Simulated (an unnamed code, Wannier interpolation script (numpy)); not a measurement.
# CoH: cost and accuracy of the Hall conductivities, part 2 of 2

Cheaper and tighter settings are run for CoH. Which results move, and what do they cost?

unnamed code; PBEsol, plane waves, spinors with spin–orbit coupling; Wannier interpolation.

So far, gauge-invariant spread (Å²): step 3 (Wannier functions) 10.1; step 6 (the Wannier set) 10.4.

## 7. Interpolation on dense meshes

Level of this step: Wannier interpolation of PBEsol plane-wave DFT on spinors with spin-orbit coupling, norm-conserving fully relativistic potentials; rigid bands, intrinsic parts; majority spin along the axis (Wannier interpolation script (numpy)).

The script again builds its own model from the overlaps and sums it.

File berry.in:

```
seed = w
model = projections
fermi_energy = 18.05696
temperature = 200
threads = 2
electrons = 10
moments = -0.000 -0.000 1.208  0.000 0.000 0.436
meshes = 24 24 24  54 54 54  84 84 84
reduce_mesh = true
outer_window = 5.34 54.54
frozen_window = 5.34 21.06
subspace_iterations = 15
spread_steps = 150
start = atomic
broadening = 0.1
plane = -0.5 -0.0 -0.5  1 0 0  0 0 1
plane_points = 61
node_window = 0.2
node_mesh = 14
tight_binding_limit = true
bands_file = bands.tsv
path = 0 0 0  0.5 0 0.5  0.625 0.25 0.625  0.375 0.375 0.75  0 0 0  0.5 0.5 0.5
check_window = 1.5
```

Run with:

```
$ python berry.py berry.in
```

Numbers of over 12 decimals in the logs are rounded to 6 here.

What it wrote:

```text
Wannier interpolation of Berry-phase quantities

 bands 46, functions 20, k-points 216 (6 6 6), neighbours 8
 states in the outer window: 22 to 36; frozen: 10 to 12
 subspace: Omega_I = 12.3265 A^2 after 15 iterations; least singular value of the projections 8.89e-02; spread descent 16 steps; share on the trial orbitals 0.9959
 total spread 19.3521 A^2
   n      centre (A)                     spread (A^2)
   1    0.0000    0.0000    0.0000     1.4050
   2    0.0000    0.0000    0.0000     1.4237
   3    0.0000    0.0000    0.0000     1.8160
   4    0.0000    0.0000    0.0000     1.8362
   5    0.0000    0.0000    0.0000     1.8160
   6    0.0000    0.0000    0.0000     1.8362
[...]
sums are averaged over 16 operations of the point group (8 with time reversal)
 Fermi level of the model for 10 electrons at 200 K: 18.0759 eV (+19 meV from the typed one)

 bands on the path within 1.5 eV of the Fermi level: miss against the run's own, r.m.s. 16.8 meV, largest 169 meV (696 levels)
 model ready after 7 s

 anomalous Hall conductivity at the Fermi level (S/cm)
   mesh            T = 0: yz          zx          xy    |  T: yz          zx          xy       seconds   points summed
   24   24   24          0.0         0.0      -290.2  |         0.0         0.0      -374.9       4.6     13824
   54   54   54          0.0         0.0      -231.7  |         0.0         0.0      -283.3       5.3     16200
   84   84   84          0.0         0.0      -272.9  |         0.0         0.0      -275.2      17.1     52704
 mesh 24 24 24: spin Hall z:xy x:yz y:zx     142.4     533.7     525.3; orbital    3099.4    3174.5    3158.5; Nernst   0.000   0.000  -1.636
 mesh 54 54 54: spin Hall z:xy x:yz y:zx     116.9     497.9     467.0; orbital    3078.6    3166.5    3154.1; Nernst   0.000   0.000  -0.431
 mesh 84 84 84: spin Hall z:xy x:yz y:zx     117.2     487.3     474.1; orbital    3074.3    3164.6    3147.7; Nernst   0.000   0.000  -0.260
 without the off-diagonal position elements, mesh 54 54 54, at T:         0.0         0.0      -282.5
 largest part removed by the averaging on the shifted mesh 24 24 24 (noise of model and mesh): ahc 32, shc 112, ohc 55

 at the Fermi level, T = 200 K: states below 10.000, density of states 1.235 /eV a cell
 anomalous Nernst conductivity yz zx xy (A/(m K)):     0.000     0.000    -0.260
 plasma energies xx yy zz (eV):    6.171    6.171    6.169
 spin moment of the model (muB):    0.000    0.000    1.193
 orbital moment about the atoms (muB):   0.0000   0.0000   0.0475
 spin Hall conductivity ((hbar/e) S/cm); rows current, columns field
   x         0.0        0.0        0.0
             0.0        0.0      487.3
             0.0     -474.1        0.0
   y         0.0        0.0     -487.3
             0.0        0.0        0.0
           474.1        0.0        0.0
   z         0.0      117.2        0.0
          -117.2        0.0        0.0
             0.0        0.0        0.0
 orbital (atom-centred) Hall conductivity ((hbar/e) S/cm); rows current, columns field
   x         0.0        0.0        0.0
             0.0        0.0     3164.6
             0.0    -3147.7        0.0
   y         0.0        0.0    -3164.6
             0.0        0.0        0.0
          3147.7        0.0        0.0
   z         0.0     3074.3        0.0
         -3074.3        0.0        0.0
             0.0        0.0        0.0
[...]
curvature map on 61 x 61 points: largest |Omega| x y z (A^2)       49.7       54.4       78.0

 touching points of neighbouring bands within 0.2 eV: 13 found (2 s; the search isn't exhaustive)
    k (fractional)              lower band  E-EF (eV)  Chern number
  -0.0745  -0.4147  -0.4892        9       0.058 line or unresolved
  -0.4147  -0.0745  -0.4892        9       0.058 line or unresolved
  -0.2103   0.0866   0.2970       10      -0.147 line or unresolved
   0.0866  -0.2103   0.2970       10      -0.147 line or unresolved
   0.2103  -0.4927   0.2970       10      -0.147 line or unresolved
  -0.4927   0.2103   0.2970       10      -0.147 line or unresolved
   0.3617   0.3617   0.0000       10       0.167       -1
  -0.3458  -0.3458   0.0000       11       0.138       -1
  -0.2103   0.4927  -0.2970       10      -0.147 line or unresolved
   0.4927  -0.2103  -0.2970       10      -0.147 line or unresolved
  -0.3617  -0.3617   0.0000       10       0.167       +1
   0.2103  -0.0866  -0.2970       10      -0.147 line or unresolved
  -0.0866   0.2103  -0.2970       10      -0.147 line or unresolved

 done after 42 s
```

Elapsed: 43 s, on 2 threads of Arm Neoverse V2, shared host; peak memory 0.34 GiB.

The model follows the run's bands within 1.5 eV of the Fermi energy to 17 meV r.m.s. and 169 meV at worst, inside the 50 and 400 meV that were set as limits.

On the meshes from coarse to fine the Hall conductivity along the spin axis at 200 K reads -375, -283 and -275 S/cm. The last step changes it by about 3 %.

On the meshes from coarse to fine the spin Hall component z:xy at 200 K reads 142, 117 and 117 (hbar/e) S/cm. The last step changes it by under 1 %.

## 8. Self-consistent run, the unnamed code

The chain is run anew with the cutoff, the self-consistent mesh, the Wannier mesh and the top of the frozen window raised together, so their effects aren't told apart.

Starting order: parallel moments, majority spin along (0.00, 0.00, 1.00).

File input.yaml:

```yaml
crystal:
  lattice:
    - [0.0, 1.84296171, 1.84296171]
    - [1.84296171, 0.0, 1.84296171]
    - [1.84296171, 1.84296171, 0.0]
  atoms:
    - { symbol: Co, position: [0.0, 0.0, 0.0], spin: 2.0, spin_axis: [0.0, 0.0, 1.0] }
    - { symbol: H, position: [0.5, 0.5, 0.5] }
kpoints:
  mp_grid: { grid: [12, 12, 12] }
  band_path:
    path:
      - [0.0, 0.0, 0.0]
      - [0.5, 0.0, 0.5]
      - [0.625, 0.25, 0.625]
      - [0.375, 0.375, 0.75]
      - [0.0, 0.0, 0.0]
      - [0.5, 0.5, 0.5]
    npoints: 15
scf:
  occupations: { method: fermi_dirac, width: 0.05 }
  n_extra_bands: 12
  max_iter: 120
hamiltonian:
  xc: pbesol
  pseudopotentials: { kind: nc_fr }
magnetization:
  noncollinear: true
  spin_orbit: true
basis:
  ecutwfc: 1310.0
output:
  write_bands: true
  eigenvalues: true
checkpoint:
  write: ck
```

Run with:

```
$ dft run input.yaml --threads 2 --pin off --max-ram 5120MiB --backend cpu --events-out ev --progress --plain --runs-dir out
```

What it wrote:

```text
[...]
Crystal: 2 atoms, lattice volume = 12.519 Å³
Basis set: ecut = 1310 eV, 1363 PW (Γ)
Bands: 30, of which v1, the nominal top of the filled ones, is band 18 counted from 1 (17 counted from 0)
Symmetry: 8 space group operations + 8 with time reversal
[...]
k-points: 163 of 1728 (time reversal used)
Projection manifold: j_resolved (fully-relativistic pseudo-atomic orbitals)
[...]
k-point 0: bands = [... 14 lower, 16.4474, 16.6330, 16.6465, 16.6844, 17.5973, 17.6007, 32.9662, 33.0000, ... 8 higher]
  k-point 1: bands = [... 14 lower, 16.4164, 16.5614, 16.6882, 16.7300, 17.5557, 17.5660, 31.7548, 31.7753, ... 8 higher]
  k-point 2: bands = [... 14 lower, 16.3927, 16.3999, 16.7592, 16.8250, 17.5226, 17.5592, 29.2624, 29.3193, ... 8 higher]
  k-point 162: bands = [... 14 lower, 17.3932, 18.3639, 18.3643, 18.3805, 18.7604, 18.8512, 21.9360, 22.7896, ... 8 higher]
[key lines of the parts left out:]
SCF converged after 13 iterations
Magnetization: |M| = 1.1584 μB,  M = (-0.0000, +0.0000, +1.1584) μB
Free energy (F): -4173.854288 eV
Fermi energy:    18.058087 eV
```

Run time: 48 s. Hardware: 2 threads; peak memory 0.62 GiB; 95 s of CPU time.

This step gave:

| Property | Result |
| --- | --- |
| Fermi energy | 18.06 eV |
| magnetization | 1.158 μB |

The run ends ferromagnetic, in the typed pattern.

Against the run before, the free energy moves by -61 meV an atom.

## 9. Overlaps and projections

The Wannier step is made anew for this run.

Trial orbitals: Co 4s, Co 4p, Co 3d and H 1s (20 spinor functions). The windows are counted from the Fermi energy of the run before: outer to 48.0 eV above it, frozen to 4.0 eV.

input.yaml, the sections that differ from step 8:

```yaml
kpoints:
  mp_grid: { grid: [12, 12, 12] }
checkpoint:
  read: ck
  post_process_only: true
output:
  wannier:
    kmesh: [8, 8, 8]
    projections:
      - { species: Co, l: s, shell: 4 }
      - { species: Co, l: p, shell: 4 }
      - { species: Co, l: d, shell: 3 }
      - { species: H, l: s, shell: 1 }
    seedname: w
    disentanglement:
      window: [5.33, 66.06]
      frozen_window: [5.33, 22.06]
      conv_tol: 1.0e-07
      mix: 1.0
    minimise: true
    conv_tol: 1.0e-05
    max_iter: 1500
    write_tb: true
    ahc: { kmesh: [24, 24, 24], sigma_tolerance_s_per_cm: 50.0 }
# crystal, scf, hamiltonian, magnetization, basis: as in step 8
```

What it wrote:

```text
Co: the file doesn't list 4p, so it is added from the neutral free atom
[...]
Crystal: 2 atoms, lattice volume = 12.519 Å³
Basis set: ecut = 1310 eV, 1363 PW (Γ)
Bands: 30, of which v1, the nominal top of the filled ones, is band 18 counted from 1 (17 counted from 0)
Symmetry: 8 space group operations + 8 with time reversal
[...]
k-points: 163 of 1728 (time reversal used)
[...]
k-point 0: bands = [... 14 lower, 16.4474, 16.6330, 16.6465, 16.6844, 17.5973, 17.6007, 32.9662, 33.0000, ... 8 higher]
  k-point 1: bands = [... 14 lower, 16.4164, 16.5614, 16.6882, 16.7300, 17.5557, 17.5660, 31.7548, 31.7753, ... 8 higher]
  k-point 2: bands = [... 14 lower, 16.3927, 16.3999, 16.7592, 16.8250, 17.5226, 17.5592, 29.2624, 29.3193, ... 8 higher]
  k-point 162: bands = [... 14 lower, 17.3932, 18.3639, 18.3643, 18.3805, 18.7604, 18.8512, 21.9360, 22.7896, ... 8 higher]
[...]
[key lines of the parts left out:]
Magnetization: |M| = 1.1584 μB,  M = (+0.0000, -0.0000, +1.1584) μB
Free energy (F): -4173.854288 eV
Fermi energy:    18.058087 eV
```

Run time: 97 s. Hardware: 2 threads; peak memory 1.4 GiB; 3.1 min of CPU time.

Numbers from this step:

* gauge-invariant spread: 10.58 Å²
* total spread: 13.45 Å²
* line searches of the spread: 59
* subspace iterations: 59
* mean miss of frozen states between mesh points: 0.002999 eV

The run warns that some states missed the solver's threshold; the test on the path below shows whether that reached the model.

## 10. Sums over the zone

The script again builds its own model from the overlaps and sums it.

File berry.in:

```
seed = w
model = projections
fermi_energy = 18.05809
temperature = 200
threads = 2
electrons = 10
moments = 0.000 -0.000 1.161  -0.000 -0.000 0.415
meshes = 24 24 24  56 56 56  88 88 88
reduce_mesh = true
outer_window = 5.33 54.50
frozen_window = 5.33 22.06
subspace_iterations = 15
spread_steps = 150
start = atomic
broadening = 0.2
plane = -0.0 -0.5 -0.5  0 1 0  0 0 1
plane_points = 61
node_window = 0.2
node_mesh = 14
tight_binding_limit = true
bands_file = bands.tsv
path = 0 0 0  0.5 0 0.5  0.625 0.25 0.625  0.375 0.375 0.75  0 0 0  0.5 0.5 0.5
check_window = 1.5
```

Run with:

```
$ python berry.py berry.in
```

What it wrote:

```text
Wannier interpolation of Berry-phase quantities

 bands 46, functions 20, k-points 512 (8 8 8), neighbours 8
 states in the outer window: 22 to 36; frozen: 11 to 13
 subspace: Omega_I = 13.1073 A^2 after 15 iterations; least singular value of the projections 8.00e-02; spread descent 22 steps; share on the trial orbitals 0.9963
 total spread 20.4205 A^2
   n      centre (A)                     spread (A^2)
   1    0.0000    0.0000    0.0000     1.4575
   2    0.0000    0.0000    0.0000     1.4714
   3    0.0000    0.0000    0.0000     1.9608
   4    0.0000    0.0000    0.0000     1.9810
   5    0.0000    0.0000    0.0000     1.9608
   6    0.0000    0.0000    0.0000     1.9810
[...]
sums are averaged over 16 operations of the point group (8 with time reversal)
 Fermi level of the model for 10 electrons at 200 K: 18.0625 eV (+4 meV from the typed one)

 bands on the path within 1.5 eV of the Fermi level: miss against the run's own, r.m.s. 3.3 meV, largest 25 meV (700 levels)
 model ready after 15 s

 anomalous Hall conductivity at the Fermi level (S/cm)
   mesh            T = 0: yz          zx          xy    |  T: yz          zx          xy       seconds   points summed
   24   24   24          0.0         0.0      -316.5  |         0.0         0.0      -348.7       4.8     13824
   56   56   56          0.0         0.0      -313.8  |         0.0         0.0      -319.8       6.7     20480
   88   88   88          0.0         0.0      -305.4  |         0.0         0.0      -294.0      21.1     64512
 mesh 24 24 24: spin Hall z:xy x:yz y:zx     148.6     543.4     522.0; orbital    3017.1    3102.7    3079.5; Nernst   0.000   0.000  -1.583
 mesh 56 56 56: spin Hall z:xy x:yz y:zx     127.5     519.4     479.9; orbital    2998.9    3092.7    3073.8; Nernst   0.000   0.000  -0.419
 mesh 88 88 88: spin Hall z:xy x:yz y:zx     123.0     490.1     472.8; orbital    3001.2    3087.9    3071.3; Nernst   0.000   0.000  -0.397
 without the off-diagonal position elements, mesh 56 56 56, at T:         0.0         0.0      -318.9
 largest part removed by the averaging on the shifted mesh 24 24 24 (noise of model and mesh): ahc 14, shc 104, ohc 61

 at the Fermi level, T = 200 K: states below 10.000, density of states 1.241 /eV a cell
 anomalous Nernst conductivity yz zx xy (A/(m K)):     0.000     0.000    -0.397
 plasma energies xx yy zz (eV):    6.129    6.129    6.129
 spin moment of the model (muB):    0.000    0.000    1.174
 orbital moment about the atoms (muB):   0.0000   0.0000   0.0468
 spin Hall conductivity ((hbar/e) S/cm); rows current, columns field
   x         0.0        0.0        0.0
             0.0        0.0      490.1
             0.0     -472.8        0.0
   y         0.0        0.0     -490.1
             0.0        0.0        0.0
           472.8        0.0        0.0
   z         0.0      123.0        0.0
          -123.0        0.0        0.0
             0.0        0.0        0.0
 orbital (atom-centred) Hall conductivity ((hbar/e) S/cm); rows current, columns field
   x         0.0        0.0        0.0
             0.0        0.0     3087.9
             0.0    -3071.3        0.0
   y         0.0        0.0    -3087.9
             0.0        0.0        0.0
          3071.3        0.0        0.0
   z         0.0     3001.2        0.0
         -3001.2        0.0        0.0
             0.0        0.0        0.0
[...]
curvature map on 61 x 61 points: largest |Omega| x y z (A^2)       55.4       50.7       83.5

 touching points of neighbouring bands within 0.2 eV: 13 found (4 s; the search isn't exhaustive)
    k (fractional)              lower band  E-EF (eV)  Chern number
  -0.0646  -0.4262  -0.4908        9       0.109 line or unresolved
  -0.4262  -0.0646  -0.4908        9       0.109 line or unresolved
   0.0870  -0.2033   0.2903       10      -0.199 line or unresolved
  -0.2033   0.0870   0.2903       10      -0.199 line or unresolved
   0.4936   0.2033   0.2903       10      -0.199 line or unresolved
   0.2033   0.4936   0.2903       10      -0.199 line or unresolved
   0.3625   0.3625   0.0000       10       0.161       -1
  -0.3451  -0.3451   0.0000       11       0.127       -1
  -0.3625  -0.3625   0.0000       10       0.161       +1
  -0.2033  -0.4936  -0.2903       10      -0.199 line or unresolved
  -0.4936  -0.2033  -0.2903       10      -0.199 line or unresolved
  -0.0870   0.2033  -0.2903       10      -0.199 line or unresolved
   0.2033  -0.0870  -0.2903       10      -0.199 line or unresolved

 done after 60 s
```

Wall time 61 s (2 threads); peak memory 0.7 GiB; 1.7 min of CPU time.

The model follows the run's bands within 1.5 eV of the Fermi energy to 3.3 meV r.m.s. and 25 meV at worst, inside the 50 and 400 meV that were set as limits.

On the meshes from coarse to fine the Hall conductivity along the spin axis at 200 K reads -349, -320 and -294 S/cm. The last step changes it by about 9 %, in the same direction as the step before and not much less, so it is still drifting.

On the meshes from coarse to fine the spin Hall component z:xy at 200 K reads 149, 128 and 123 (hbar/e) S/cm. The last step changes it by about 4 %.

## 11. The runs together

```tsv
run	Hall conductivity along the spin axis (S/cm)	spin Hall conductivity ((hbar/e) S/cm)	miss along the path near the Fermi energy, r.m.s. (eV)	core-minutes
1040 eV, SCF 10×10×10, Wannier 6×6×6	-275	117	0.0168	3.9
1310 eV, SCF 12×12×12, Wannier 8×8×8	-294	123	0.00332	6.9
```

The runs together. Anomalous Hall conductivity against shift of the Fermi energy, zero at the neutral filling:

```tsv
shift of the Fermi energy (eV)	1040 eV, SCF 10×10×10, Wannier 6×6×6 (S/cm)	1310 eV, SCF 12×12×12, Wannier 8×8×8 (S/cm)
-1.4	-1228	-1252
-1.2	-758	-659
-1.0	-2357	-1369
-0.8	-1373	-1777
-0.6	-639	-712
-0.4	-555	-558
-0.2	-386	-394
0.0	-275	-294
0.2	-122	-134
0.4	837	880
0.6	623	621
0.8	477	465
1.0	228	222
1.2	138	134
1.4	94.4	91.7
```

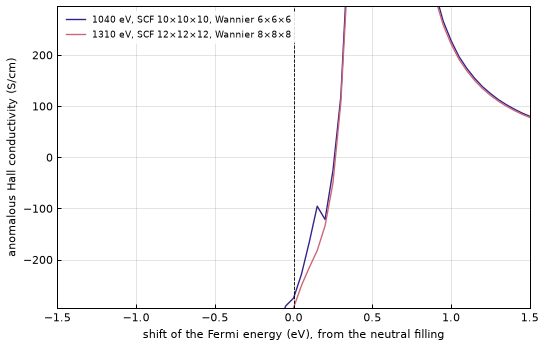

Anomalous Hall conductivity against shift of the Fermi energy.

## 12. Outcome

```json
{"Hall conductivity along the spin axis, 1040 eV, SCF 10×10×10, Wannier 6×6×6": "-275 S/cm", "Hall conductivity along the spin axis, 1310 eV, SCF 12×12×12, Wannier 8×8×8": "-294 S/cm"}
```

What this shows: Runs whose values don't stand are left out. From the first to the last of the runs compared the Hall conductivity along the spin axis goes from -275 to -294 S/cm, at 1.8 times the cost; the last two runs differ by about 19, less than the last mesh step of their own sums (26), so at the Fermi energy no effect of these settings is shown. In doubt for 1040 eV, SCF 10×10×10, Wannier 6×6×6: the spin Hall value (on the coarsest mesh the averaging over the point group removed a part that isn't small against it). In doubt for 1310 eV, SCF 12×12×12, Wannier 8×8×8: the spin Hall value (on the coarsest mesh the averaging over the point group removed a part that isn't small against it). The spin Hall value goes 117? → 123? (? marks a value in doubt). The net moment goes 1.21 → 1.16 μB, and the miss along the path 17 → 3.3 meV. Only the intrinsic part is computed; wherever there are carriers, scattering adds side-jump and skew parts of either sign. The typed magnetic state was kept; it was not shown to be the lowest, and a real sample may order otherwise. The cell comes from a database of computed structures and need not be a phase that has been made.

[Logs and program files are shortened in this print: banners, set-up blocks, solver, clock and traceback lines can be left out without a mark of their own.]

[Logs are printed without paths, hosts, clocks, repeated set-up lines and the standing remarks that a program may print on its own settings, such as how far it seeks lower states.]

[Hosts, paths, dates, database ids (printed as entryN), source tags and the programs' standing remarks are cut or masked in the printed files.]

[Where a cell is said to come from a database of computed structures, the database is the Materials Project.]

[Lattice constants of own cells that a recipe calls measured were typed without a cited source.]
